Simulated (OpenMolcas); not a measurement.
**Multiconfigurational calculation, with input and output: Cu³⁺**

System: Cu³⁺, among 8 point charges of −1.2 e at 1.88 Å, cube (Oh), whose field is part of the energies.
Method: state-averaged SS-CASPT2, IPEA shift 0.25, imaginary shift 0.1 hartree, closed shells 3s 3p correlated, active space 8 electrons in the shell 3d, basis ANO-RCC-VTZP, DKH2 scalar Hamiltonian, spin-orbit coupling by RASSI with atomic mean-field integrals (OpenMolcas).

## The input
```
&GATEWAY
Coord
1

Cu 0.0 0.0 0.0
Basis=ANO-RCC-VTZP
Group=XYZ
NoMove
AngMom=0.0 0.0 0.0
AMFI
XField
4 Angstrom 0
1.085419 1.085419 1.085419 -1.200000
1.085419 1.085419 -1.085419 -1.200000
1.085419 -1.085419 1.085419 -1.200000
1.085419 -1.085419 -1.085419 -1.200000
&SEWARD
&RASSCF
FileOrb=start.orb
Symmetry=1
Spin=3
nActEl=8 0 0
Inactive=3 6
Ras2=5 0
CIRoot=10 10 1
SDav=10
CIMx=300
Iter=120 100
PrWF=0.3
OrbListing=Nothing
MaxOrb=0
>>> COPY $Project.JobIph JOB001
&RASSCF
FileOrb=start.orb
Symmetry=1
Spin=1
nActEl=8 0 0
Inactive=3 6
Ras2=5 0
CIRoot=15 15 1
SDav=15
CIMx=300
Iter=120 100
PrWF=0.3
OrbListing=Nothing
MaxOrb=0
>>> COPY $Project.JobIph JOB002
&RASSI
NrOfJobIphs=2 10 15
1 2 3 4 5 6 7 8 9 10
1 2 3 4 5 6 7 8 9 10 11 12 13 14 15
IphNames
JOB001
JOB002
EJob
SpinOrbit
DIPRint=1.0
SOCoupling=1000.0
Subsets=2
Property=9
'ANGMOM' 1 'ANGMOM' 2 'ANGMOM' 3 'MLTPL  1' 1 'MLTPL  1' 2 'MLTPL  1' 3
'AMFI' 1 'AMFI' 2 'AMFI' 3
SOProperty=3
'ANGMOM' 1 'ANGMOM' 2 'ANGMOM' 3
>>> COPY JOB001 $Project.JobIph
&CASPT2
Multistate=10 1 2 3 4 5 6 7 8 9 10
NoMult
Frozen=2 3
IPEA=0.25
Imaginary=0.1
MaxIter=60
WThr=0.0 0.3 0.05
PrWF=0.5
NoMix
>>> COPY JOB002 $Project.JobIph
&CASPT2
Multistate=15 1 2 3 4 5 6 7 8 9 10 11 12 13 14 15
NoMult
Frozen=2 3
IPEA=0.25
Imaginary=0.1
MaxIter=60
WThr=0.0 0.3 0.05
PrWF=0.5
NoMix
```

The file start.orb holds starting orbitals from an earlier step. A driver script formed the levels outside the program, from RASSI's spin-orbit matrix and the CASPT2 energies (for multi-state variants, the effective Hamiltonian), averaged over the components of each term or state. The log and the time are those of the CASPT2 step.

Command:
```bash
OMP_NUM_THREADS=1 MOLCAS_MEM=1689 MOLCAS_PROJECT=a pymolcas a.inp > a.log  # once for each step of the input, in one work folder
```

## The program's output (extracts)
```
--- CASPT2 ---
Orbital specifications:
      -----------------------

      Symmetry species                           1   2
                                                ag  au
      Frozen orbitals                            2   3
      Inactive orbitals                          1   3
      Active orbitals                            5   0
      Secondary orbitals                        22  23
      Deleted orbitals                           0   0
      Number of basis functions                 30  29
Type of calculation                        SS-CASPT2
      Fock operator                              state-specific
      IPEA shift                                 0.25
      Real shift                                 0.00
      Imaginary shift                            0.10
      The input orbitals will be transformed to quasi-canonical
Reference energy:       -1659.0968255714
      E2 (Non-variational):      -0.6075758821
      Shift correction:          -0.0000633766
      E2 (Variational):          -0.6076392587
      Total energy:           -1659.7044648301
      Residual norm:              0.0000000416
      Reference weight:           0.94956
      Contributions to the CASPT2 correlation energy
      Active & Virtual Only:         -0.2537169637
      One Inactive Excited:          -0.2687430348
      Two Inactive Excited:          -0.0851158837
Reference energy:       -1659.0968255714
      E2 (Non-variational):      -0.6081952726
      Shift correction:          -0.0000638272
      E2 (Variational):          -0.6082590999
      Total energy:           -1659.7050846713
      Residual norm:              0.0000000412
      Reference weight:           0.94941
      Contributions to the CASPT2 correlation energy
      Active & Virtual Only:         -0.2540213920
      One Inactive Excited:          -0.2690339551
      Two Inactive Excited:          -0.0851399255
::    CASPT2 Root  1     Total energy:  -1659.70446483
::    CASPT2 Root  2     Total energy:  -1659.70508467
::    CASPT2 Root  3     Total energy:  -1659.70447363
::    CASPT2 Root  4     Total energy:  -1659.69818407
::    CASPT2 Root  5     Total energy:  -1659.69942831
::    CASPT2 Root  6     Total energy:  -1659.70015246
::    CASPT2 Root  7     Total energy:  -1659.68876033
::    CASPT2 Root  8     Total energy:  -1659.61628464
::    CASPT2 Root  9     Total energy:  -1659.61608964
::    CASPT2 Root 10     Total energy:  -1659.61621577
--- CASPT2 ---
Orbital specifications:
      -----------------------

      Symmetry species                           1   2
                                                ag  au
      Frozen orbitals                            2   3
      Inactive orbitals                          1   3
      Active orbitals                            5   0
      Secondary orbitals                        22  23
      Deleted orbitals                           0   0
      Number of basis functions                 30  29
Type of calculation                        SS-CASPT2
      Fock operator                              state-specific
      IPEA shift                                 0.25
      Real shift                                 0.00
      Imaginary shift                            0.10
      The input orbitals will be transformed to quasi-canonical
Reference energy:       -1659.0095774531
      E2 (Non-variational):      -0.6254444580
      Shift correction:          -0.0000675830
      E2 (Variational):          -0.6255120410
      Total energy:           -1659.6350894941
      Residual norm:              0.0000000214
      Reference weight:           0.94684
      Contributions to the CASPT2 correlation energy
      Active & Virtual Only:         -0.2622488173
      One Inactive Excited:          -0.2695057748
      Two Inactive Excited:          -0.0936898659
Reference energy:       -1659.0095774531
      E2 (Non-variational):      -0.6252608492
      Shift correction:          -0.0000674459
      E2 (Variational):          -0.6253282950
      Total energy:           -1659.6349057481
      Residual norm:              0.0000000215
      Reference weight:           0.94688
      Contributions to the CASPT2 correlation energy
      Active & Virtual Only:         -0.2621750351
      One Inactive Excited:          -0.2694198705
      Two Inactive Excited:          -0.0936659435
::    CASPT2 Root  1     Total energy:  -1659.63508949
::    CASPT2 Root  2     Total energy:  -1659.63490575
::    CASPT2 Root  3     Total energy:  -1659.63506938
::    CASPT2 Root  4     Total energy:  -1659.63176616
::    CASPT2 Root  5     Total energy:  -1659.63176553
::    CASPT2 Root  6     Total energy:  -1659.58634213
::    CASPT2 Root  7     Total energy:  -1659.58648712
::    CASPT2 Root  8     Total energy:  -1659.58653863
::    CASPT2 Root  9     Total energy:  -1659.58305698
::    CASPT2 Root 10     Total energy:  -1659.58304628
::    CASPT2 Root 11     Total energy:  -1659.57984250
::    CASPT2 Root 12     Total energy:  -1659.57985302
::    CASPT2 Root 13     Total energy:  -1659.57878408
::    CASPT2 Root 14     Total energy:  -1659.58243850
::    CASPT2 Root 15     Total energy:  -1659.42427028
```

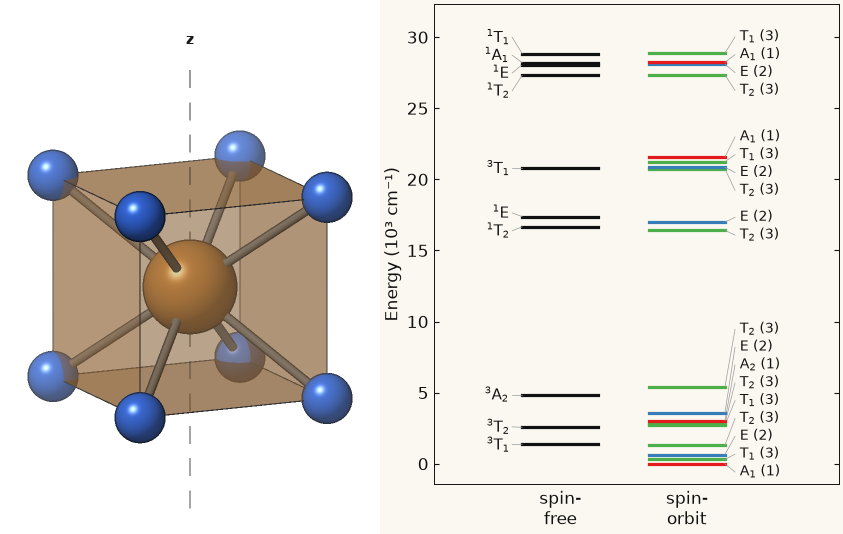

**Figure 1.** Cu³⁺ (3d⁸) among 8 point charges of −1.2 e at 1.88 Å, arranged as: cube (Oh), with its levels. Labels give the representation in O, Td, D4 or D3 as the site allows (double group for half-integer spin) where it could be assigned and, in brackets, the degeneracy; spin-free states, where drawn, share the zero of the spin-orbit levels. The ground level is A₁, non-degenerate, 100 % from states of spin multiplicity 3. The next level lies at 301 cm⁻¹ (T₁). The lowest spin-free state is ³T₁, from the free-ion F term; of the same spin there follow at 1,190 cm⁻¹ (³T₂), 3,490 cm⁻¹ (³A₂) and 19,400 cm⁻¹ (³T₁) above it.

## Key numbers

| quantity | value |
| --- | --- |
| outcome | converged; degenerate states are split by up to 432 cm⁻¹ |
| energy of the lowest spin-free term | −1659.70467 hartree |
| energy of the lowest spin-orbit level | −1659.71094 hartree |
| CASPT2 correlation energy | −0.6078 hartree |
| largest spread among components of a term | 432.0 cm⁻¹ |
| lowest reference weight | 0.942 |
| hardware | 1 thread of Arm Neoverse V1, 24 GiB of memory available, shared host |
| wall time | 3.3 s |

## Remarks

The components of ³T2, which symmetry makes degenerate, are split by 432 cm⁻¹ in CASPT2, and those of 2 more by over 50 cm⁻¹. This is an artefact; the levels of such states rest on averages and are uncertain by about as much. Caveats: point charges lack covalency, field too small at true ligand charges.
